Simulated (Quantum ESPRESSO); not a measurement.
## DySi2Ir2: parallel moments in the primitive cell

Does DySi2Ir2 keep a moment from a parallel start?

Main program and level: Quantum ESPRESSO 7.5; PBE with U = 3.6 eV on Dy f (atomic projectors); plane waves with SSSP 1.3 efficiency PBE potentials, no spin-orbit coupling.

The database entry behind the starting cell has ideal inner coordinates that were not refined, so it need not match the best structure at ambient conditions.

## 1. The structure

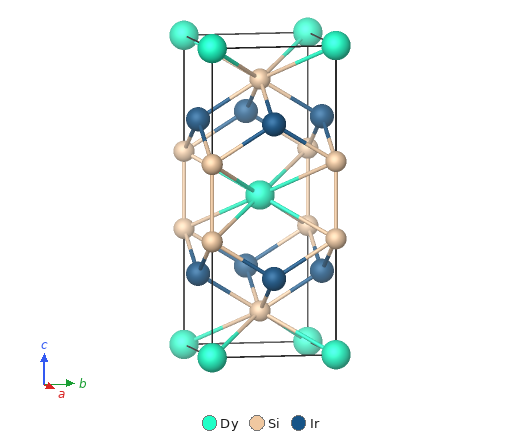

The starting structure, seen slightly off an axis (dysprosium teal, silicon light orange, iridium blue). This picture shows the conventional cell, with its axes. Some periodic images of atoms are drawn too.

The cell comes from the Crystallography Open Database.

The settings of this session are cheaper than careful work needs (see the inputs), so it shows what such settings give, not the properties of the crystal.

## 2. Run 1, typed as ferro +

The signs are those of the starting moments on the seeded atoms, the atoms that are given a moment.

pw.in reads:

```
&CONTROL
  calculation = 'scf'
  prefix = 'pwscf'
  outdir = './tmp'
  pseudo_dir = './pseudo'
  disk_io = 'nowf'
/
&SYSTEM
  ibrav = 0
  celldm(1) = 8
  nat = 5
  ntyp = 3
  ecutwfc = 38
  ecutrho = 300
  nbnd = 41
  occupations = 'smearing'
  smearing = 'fd'
  degauss = 0.00734986
  nspin = 2
  starting_magnetization(1) = 0.25
  starting_magnetization(2) = 0
  starting_magnetization(3) = 0
/
&ELECTRONS
  conv_thr = 1d-08
  electron_maxstep = 150
  mixing_beta = 0.3
  mixing_ndim = 4
  startingwfc = 'atomic'
/
ATOMIC_SPECIES
Dy    162.5000 Dy.paw.z_20.atompaw.wentzcovitch.v1.2.upf
Si     28.0850 Si.pbe-n-rrkjus_psl.1.0.0.UPF
Ir    192.2170 Ir_pbe_v1.2.uspp.F.UPF
CELL_PARAMETERS alat
  -0.4777463858820    0.4777463858820    1.1700947947917
   0.4777463858820   -0.4777463858820    1.1700947947917
   0.4777463858820    0.4777463858820   -1.1700947947917
ATOMIC_POSITIONS crystal
Dy      0.0000000000    0.0000000000    0.0000000000
Si      0.3750000000    0.3750000000    0.0000000000
Si      0.6250000000    0.6250000000    0.0000000000
Ir      0.7500000000    0.2500000000    0.5000000000
Ir      0.2500000000    0.7500000000    0.5000000000
K_POINTS automatic
10 10 10 0 0 0
HUBBARD {atomic}
U Dy-4f 3.6000
```

Run with:

```bash
$ OMP_NUM_THREADS=1 mpirun -n 4 pw.x -nk 4 -in pw.in > pw.out
```

Output:

```text
Program PWSCF v.7.5 starts

     file Dy.paw.z_20.atompaw.wentzcovitch.v1.2.upf: wavefunction(s)  6S 0P 5D 0D 4F 0F renormalized
     Message from routine setup:
     using ibrav=0 with symmetry is DISCOURAGED, use correct ibrav instead

     K-points division:     npool     =       4
     Subspace diagonalization in iterative solution of the eigenvalue problem:

     G-vector sticks info
     --------------------
     sticks:   dense  smooth     PW     G-vecs:    dense   smooth      PW
     Sum        2407    1229    433                47931    17201    3669

     Using Slab Decomposition

     bravais-lattice index     =            0
     lattice parameter (alat)  =       8.0000  a.u.
     unit-cell volume          =     546.9477 (a.u.)^3
     number of atoms/cell      =            5
     number of atomic types    =            3
     number of electrons       =        58.00
     number of Kohn-Sham states=           41
     kinetic-energy cutoff     =      38.0000  Ry
     charge density cutoff     =     300.0000  Ry
     scf convergence threshold =      1.0E-08
     mixing beta               =       0.3000
     number of iterations used =            4  plain     mixing
     Exchange-correlation= SLA  PW   PBE  PBE
                           (   1   4   3   4   0   0   0)
     Hubbard projectors: atomic
     Hubbard parameters of DFT+U (Dudarev formulation) in eV:
     U(Dy-4f) =  3.6000

     Internal variables: lda_plus_u =T, lda_plus_u_kind = 0

     Internal variables: orbital_resolved =F, hub_pot_fix =F, apply_U = F

     celldm(1)=   8.000000  celldm(2)=   0.000000  celldm(3)=   0.000000
     celldm(4)=   0.000000  celldm(5)=   0.000000  celldm(6)=   0.000000

     crystal axes: (cart. coord. in units of alat)
               a(1) = (  -0.477746   0.477746   1.170095 )
               a(2) = (   0.477746  -0.477746   1.170095 )
               a(3) = (   0.477746   0.477746  -1.170095 )

     reciprocal axes: (cart. coord. in units 2 pi/alat)
               b(1) = (  0.000000  1.046580  0.427316 )
               b(2) = (  1.046580  0.000000  0.427316 )
               b(3) = (  1.046580  1.046580  0.000000 )

     PseudoPot. # 1 for Dy read from file:
     Dy.paw.z_20.atompaw.wentzcovitch.v1.2.upf
     Pseudo is Projector augmented-wave + core cor, Zval = 20.0
     Generated using ATOMPAW code
     Shape of augmentation charge: BESSEL
     Using radial grid of 1112 points,  8 beta functions with:
                l(1) =   0
                l(2) =   0
                l(3) =   1
                l(4) =   1
                l(5) =   2
                l(6) =   2
                l(7) =   3
                l(8) =   3
     Q(r) pseudized with 0 coefficients

     PseudoPot. # 2 for Si read from file:
     Si.pbe-n-rrkjus_psl.1.0.0.UPF
     Pseudo is Ultrasoft + core correction, Zval =  4.0
     Generated using "atomic" code by A. Dal Corso  v.5.1
     Using radial grid of 1141 points,  6 beta functions with:
                l(1) =   0
                l(2) =   0
                l(3) =   1
                l(4) =   1
                l(5) =   2
                l(6) =   2
     Q(r) pseudized with 0 coefficients

     PseudoPot. # 3 for Ir read from file:
     Ir_pbe_v1.2.uspp.F.UPF
     Pseudo is Ultrasoft + core correction, Zval = 15.0
     Generated by new atomic code, or converted to UPF format
     Using radial grid of  983 points,  7 beta functions with:
                l(1) =   0
                l(2) =   0
                l(3) =   1
                l(4) =   1
                l(5) =   1
                l(6) =   2
                l(7) =   2
     Q(r) pseudized with  8 coefficients,  rinner =    1.400   1.400   1.400
                                                       1.400   1.400

     atomic species   valence    mass     pseudopotential
     Dy               20.00   162.50000     Dy( 1.00)
     Si                4.00    28.08500     Si( 1.00)
     Ir               15.00   192.21700     Ir( 1.00)

     Starting magnetic structure
     atomic species   magnetization
     Dy              0.250
     Si              0.000
     Ir              0.000

     16 Sym. Ops., with inversion, found

   Cartesian axes

     site n.     atom                  positions (alat units)
         1        Dy     tau(   1) = (   0.0000000   0.0000000   0.0000000  )
         2        Si     tau(   2) = (  -0.0000000  -0.0000000   0.8775711  )
         3        Si     tau(   3) = (   0.0000000   0.0000000   1.4626185  )
         4        Ir     tau(   4) = (  -0.0000000   0.4777464   0.5850474  )
         5        Ir     tau(   5) = (   0.4777464   0.0000000   0.5850474  )

     number of k points=   102  Fermi-Dirac smearing, width (Ry)=  0.0073

     Number of k-points >= 100: set verbosity='high' to print them.

     Dense  grid:    47931 G-vectors     FFT dimensions: (  60,  60,  60)

     Smooth grid:    17201 G-vectors     FFT dimensions: (  45,  45,  45)

     Generating pointlists ...
     new r_m :   0.3037 (alat units)  2.4296 (a.u.) for type    1
     new r_m :   0.2311 (alat units)  1.8486 (a.u.) for type    2
     new r_m :   0.2311 (alat units)  1.8486 (a.u.) for type    3

     Initial potential from superposition of free atoms

     starting charge      56.9950, renormalised to      58.0000

     negative rho (up, down):  3.641E-01 3.645E-01

     STARTING HUBBARD OCCUPATIONS:

     =================== HUBBARD OCCUPATIONS ===================
     ------------------------ ATOM    1 ------------------------
     Tr[ns(  1)] (up, down, total) =   7.00000  2.00000  9.00000
     Atomic magnetic moment for atom   1 =   5.00000
     [... lines left out ...]
     Number of occupied Hubbard levels =    9.0000

     Atomic wfc used for Hubbard projectors are NOT orthogonalized

     Starting wfcs are   64 atomic wfcs
     Checking if some PAW data can be deallocated...

     Self-consistent Calculation

     iteration #  1     ecut=    38.00 Ry     beta= 0.30
     Davidson diagonalization with overlap
     ethr =  1.00E-02,  avg # of iterations =  2.9

     =================== HUBBARD OCCUPATIONS ===================
     ------------------------ ATOM    1 ------------------------
     Tr[ns(  1)] (up, down, total) =   7.00588  0.55608  7.56196
     Atomic magnetic moment for atom   1 =   6.44980
     [... lines left out ...]
     Number of occupied Hubbard levels =    7.5620

     negative rho (up, down):  3.387E-01 3.391E-01

     total energy              =   -1162.45763600 Ry
     estimated scf accuracy    <       4.24477187 Ry

     total magnetization       =     6.74 Bohr mag/cell
     absolute magnetization    =     6.88 Bohr mag/cell

     iteration #  2     ecut=    38.00 Ry     beta= 0.30
     Davidson diagonalization with overlap
     ethr =  7.32E-03,  avg # of iterations =  2.0

     negative rho (up, down):  3.330E-01 3.336E-01

     total energy              =   -1162.30472252 Ry
     estimated scf accuracy    <      24.08515040 Ry

     total magnetization       =     0.30 Bohr mag/cell
     absolute magnetization    =     0.47 Bohr mag/cell

     iteration #  3     ecut=    38.00 Ry     beta= 0.30
     Davidson diagonalization with overlap
     ethr =  7.32E-03,  avg # of iterations =  2.0

     negative rho (up, down):  3.306E-01 3.310E-01

     total energy              =   -1163.58518176 Ry
     estimated scf accuracy    <       4.56072438 Ry

     total magnetization       =     7.19 Bohr mag/cell
     absolute magnetization    =     7.22 Bohr mag/cell

     [... further iterations left out ...]

     iteration # 24     ecut=    38.00 Ry     beta= 0.30
     Davidson diagonalization with overlap
     ethr =  1.56E-10,  avg # of iterations =  2.1

     negative rho (up, down):  3.183E-01 3.174E-01

     total energy              =   -1164.00207066 Ry
     estimated scf accuracy    <       0.00000012 Ry

     total magnetization       =     4.64 Bohr mag/cell
     absolute magnetization    =     4.67 Bohr mag/cell

     iteration # 25     ecut=    38.00 Ry     beta= 0.30
     Davidson diagonalization with overlap
     ethr =  1.56E-10,  avg # of iterations =  2.0

     negative rho (up, down):  3.183E-01 3.174E-01

     total energy              =   -1164.00207069 Ry
     estimated scf accuracy    <       0.00000014 Ry

     total magnetization       =     4.64 Bohr mag/cell
     absolute magnetization    =     4.67 Bohr mag/cell

     iteration # 26     ecut=    38.00 Ry     beta= 0.30
     Davidson diagonalization with overlap
     ethr =  1.56E-10,  avg # of iterations =  1.5

     negative rho (up, down):  3.183E-01 3.174E-01

     total energy              =   -1164.00207071 Ry
     estimated scf accuracy    <       0.00000008 Ry

     total magnetization       =     4.64 Bohr mag/cell
     absolute magnetization    =     4.67 Bohr mag/cell

     iteration # 27     ecut=    38.00 Ry     beta= 0.30
     Davidson diagonalization with overlap
     ethr =  1.40E-10,  avg # of iterations =  1.0

     negative rho (up, down):  3.183E-01 3.174E-01

     Magnetic moment per site  (integrated on atomic sphere of radius R)
     atom   1 (R=0.304)  charge= 18.0057  magn=  4.5913
     atom   2 (R=0.231)  charge=  1.9783  magn= -0.0029
     atom   3 (R=0.231)  charge=  1.9783  magn= -0.0029
     atom   4 (R=0.231)  charge= 11.6302  magn=  0.0077
     atom   5 (R=0.231)  charge= 11.6302  magn=  0.0077

     End of self-consistent calculation

     =================== HUBBARD OCCUPATIONS ===================
     ------------------------ ATOM    1 ------------------------
     Tr[ns(  1)] (up, down, total) =   7.00979  2.46254  9.47233
     Atomic magnetic moment for atom   1 =   4.54725
     [... lines left out ...]
     Number of occupied Hubbard levels =    9.4723

     Number of k-points >= 100: set verbosity='high' to print the bands.

     the Fermi energy is    17.3772 ev

!    total energy              =   -1164.00207071 Ry
     estimated scf accuracy    <          3.3E-09 Ry
     smearing contrib. (-TS)   =      -0.00965234 Ry
     internal energy E=F+TS    =   -1163.99241837 Ry

     The total energy is F=E-TS. E is the sum of the following terms:
     one-electron contribution =    -223.16549499 Ry
     hartree contribution      =     150.90624976 Ry
     xc contribution           =    -141.78145957 Ry
     ewald contribution        =    -470.54408494 Ry
     Hubbard energy            =       0.05533743 Ry
     one-center paw contrib.   =    -479.46296606 Ry

     total magnetization       =     4.64 Bohr mag/cell
     absolute magnetization    =     4.67 Bohr mag/cell

     convergence has been achieved in  27 iterations

=------------------------------------------------------------------------------=
   JOB DONE.
=------------------------------------------------------------------------------=
```

The job ended after 7.1 min (4 MPI ranks of Intel Xeon Platinum 8375C at 2.90GHz (Ice Lake), shared host; peak memory 1.3 GiB).

Spin moment in the atom's sphere by atom:

```
atom  spin moment in the atom's sphere (μB)
 Dy1                                   4.59
 Si2                                   0.00
 Si3                                   0.00
 Ir4                                   0.01
 Ir5                                   0.01
```

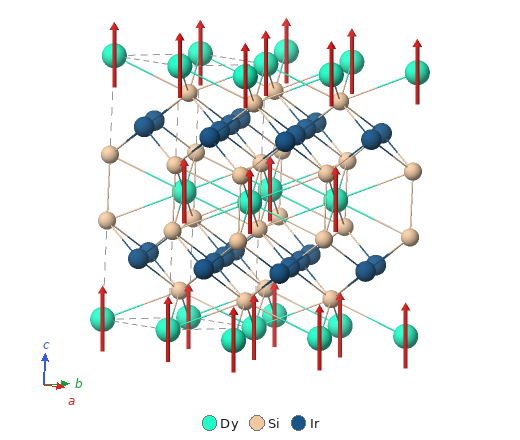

Spin moment in the atom's sphere as arrows, the longest 4.59 μB. Up and down stand for the sign. Arrows give size and sign along the axis of quantisation, drawn up and down the page. 2×2×1 conventional cells are drawn. Some periodic images of atoms are drawn too.

Numbers from this step:

| Quantity | Value |
| --- | --- |
| smearing term TS | 0.1313 eV |
| magnetization | 4.641 μB |
| absolute magnetization | 4.67 μB |
| final state | ferromagnetic |

## 3. Run 2 (no spin polarisation)

pw.in, as its differences from that of step 2:

```diff
@@ -14,3 +14,3 @@
   ecutrho = 300
-  nbnd = 41
+  nbnd = 39
   occupations = 'smearing'
@@ -18,6 +18,2 @@
   degauss = 0.00734986
-  nspin = 2
-  starting_magnetization(1) = 0.25
-  starting_magnetization(2) = 0
-  starting_magnetization(3) = 0
 /
```

Output:

```text
[banner, memory and clock lines left out]
Program PWSCF v.7.5 starts

     file Dy.paw.z_20.atompaw.wentzcovitch.v1.2.upf: wavefunction(s)  6S 0P 5D 0D 4F 0F renormalized
     Message from routine setup:
     using ibrav=0 with symmetry is DISCOURAGED, use correct ibrav instead

     bravais-lattice index     =            0
     lattice parameter (alat)  =       8.0000  a.u.
     unit-cell volume          =     546.9477 (a.u.)^3
     number of atoms/cell      =            5
     number of atomic types    =            3
     number of electrons       =        58.00
     number of Kohn-Sham states=           39
     kinetic-energy cutoff     =      38.0000  Ry
     charge density cutoff     =     300.0000  Ry
     scf convergence threshold =      1.0E-08
     mixing beta               =       0.3000
     number of iterations used =            4  plain     mixing
     Exchange-correlation= SLA  PW   PBE  PBE
                           (   1   4   3   4   0   0   0)
     Hubbard projectors: atomic
     Hubbard parameters of DFT+U (Dudarev formulation) in eV:
     U(Dy-4f) =  3.6000

     Internal variables: lda_plus_u =T, lda_plus_u_kind = 0

     Internal variables: orbital_resolved =F, hub_pot_fix =F, apply_U = F

     celldm(1)=   8.000000  celldm(2)=   0.000000  celldm(3)=   0.000000
     celldm(4)=   0.000000  celldm(5)=   0.000000  celldm(6)=   0.000000

     crystal axes: (cart. coord. in units of alat)
               a(1) = (  -0.477746   0.477746   1.170095 )
               a(2) = (   0.477746  -0.477746   1.170095 )
               a(3) = (   0.477746   0.477746  -1.170095 )

     reciprocal axes: (cart. coord. in units 2 pi/alat)
               b(1) = (  0.000000  1.046580  0.427316 )
               b(2) = (  1.046580  0.000000  0.427316 )
               b(3) = (  1.046580  1.046580  0.000000 )

     PseudoPot. # 1 for Dy read from file:
     Dy.paw.z_20.atompaw.wentzcovitch.v1.2.upf
     Pseudo is Projector augmented-wave + core cor, Zval = 20.0

     PseudoPot. # 2 for Si read from file:
     Si.pbe-n-rrkjus_psl.1.0.0.UPF
     Pseudo is Ultrasoft + core correction, Zval =  4.0

     PseudoPot. # 3 for Ir read from file:
     Ir_pbe_v1.2.uspp.F.UPF
     Pseudo is Ultrasoft + core correction, Zval = 15.0

     atomic species   valence    mass     pseudopotential
     Dy               20.00   162.50000     Dy( 1.00)
     Si                4.00    28.08500     Si( 1.00)
     Ir               15.00   192.21700     Ir( 1.00)

     16 Sym. Ops., with inversion, found

   Cartesian axes

     site n.     atom                  positions (alat units)
         1        Dy     tau(   1) = (   0.0000000   0.0000000   0.0000000  )
         2        Si     tau(   2) = (  -0.0000000  -0.0000000   0.8775711  )
         3        Si     tau(   3) = (   0.0000000   0.0000000   1.4626185  )
         4        Ir     tau(   4) = (  -0.0000000   0.4777464   0.5850474  )
         5        Ir     tau(   5) = (   0.4777464   0.0000000   0.5850474  )

     number of k points=   102  Fermi-Dirac smearing, width (Ry)=  0.0073

     Number of k-points >= 100: set verbosity='high' to print them.

     Dense  grid:    47931 G-vectors     FFT dimensions: (  60,  60,  60)

     Smooth grid:    17201 G-vectors     FFT dimensions: (  45,  45,  45)

     Initial potential from superposition of free atoms

     starting charge      56.9950, renormalised to      58.0000

     negative rho (up, down):  7.286E-01 0.000E+00

     STARTING HUBBARD OCCUPATIONS:

     =================== HUBBARD OCCUPATIONS ===================
     ------------------------ ATOM    1 ------------------------
     Tr[ns(  1)] =   9.00000
     [... lines left out ...]
     Number of occupied Hubbard levels =    9.0000

     Atomic wfc used for Hubbard projectors are NOT orthogonalized

     Starting wfcs are   64 atomic wfcs
     Checking if some PAW data can be deallocated...

     Self-consistent Calculation

     iteration #  1     ecut=    38.00 Ry     beta= 0.30
     Davidson diagonalization with overlap
     ethr =  1.00E-02,  avg # of iterations =  2.4

     =================== HUBBARD OCCUPATIONS ===================
     ------------------------ ATOM    1 ------------------------
     Tr[ns(  1)] =  11.71902
     [... lines left out ...]
     Number of occupied Hubbard levels =   11.7190

     negative rho (up, down):  6.589E-01 0.000E+00

     total energy              =   -1160.25546965 Ry
     estimated scf accuracy    <       6.91660016 Ry

     iteration #  2     ecut=    38.00 Ry     beta= 0.30
     Davidson diagonalization with overlap
     ethr =  1.00E-02,  avg # of iterations =  4.2

     negative rho (up, down):  6.651E-01 0.000E+00

     total energy              =   -1161.37257508 Ry
     estimated scf accuracy    <      82.75793453 Ry

     [... further iterations left out ...]

     iteration # 20     ecut=    38.00 Ry     beta= 0.30
     Davidson diagonalization with overlap
     ethr =  2.36E-10,  avg # of iterations =  2.2

     negative rho (up, down):  6.358E-01 0.000E+00

     total energy              =   -1163.65535043 Ry
     estimated scf accuracy    <       0.00000005 Ry

     iteration # 21     ecut=    38.00 Ry     beta= 0.30
     Davidson diagonalization with overlap
     ethr =  8.45E-11,  avg # of iterations =  2.2

     negative rho (up, down):  6.358E-01 0.000E+00

     End of self-consistent calculation

     =================== HUBBARD OCCUPATIONS ===================
     ------------------------ ATOM    1 ------------------------
     Tr[ns(  1)] =   9.63401
     [... lines left out ...]
     Number of occupied Hubbard levels =    9.6340

     Number of k-points >= 100: set verbosity='high' to print the bands.

     the Fermi energy is    17.1988 ev

!    total energy              =   -1163.65535043 Ry
     estimated scf accuracy    <          4.3E-09 Ry
     smearing contrib. (-TS)   =      -0.00675236 Ry
     internal energy E=F+TS    =   -1163.64859808 Ry

     The total energy is F=E-TS. E is the sum of the following terms:
     one-electron contribution =    -223.75791086 Ry
     hartree contribution      =     151.61000469 Ry
     xc contribution           =    -141.41113946 Ry
     ewald contribution        =    -470.54408494 Ry
     Hubbard energy            =       0.04925241 Ry
     one-center paw contrib.   =    -479.59471991 Ry

     convergence has been achieved in  21 iterations
```

The job ended after 2.5 min (4 MPI ranks; peak memory 1.1 GiB).

This step gave:

```yaml
smearing_term_ts: 0.09187 eV
final_state: non-magnetic (no spin polarisation)
```

[end of part 1 of 2]

[Logs and program files are shortened in this print: banners, set-up blocks, solver, clock and traceback lines can be left out without a mark of their own.]

[Logs are printed without paths, hosts, clocks, repeated set-up lines and the standing remarks that a program may print on its own settings, such as how far it seeks lower states.]

[Hosts, paths, dates, database ids (printed as entryN), source tags and the programs' standing remarks are cut or masked in the printed files.]

[Where a cell is said to come from a database of computed structures, the database is the Materials Project.]
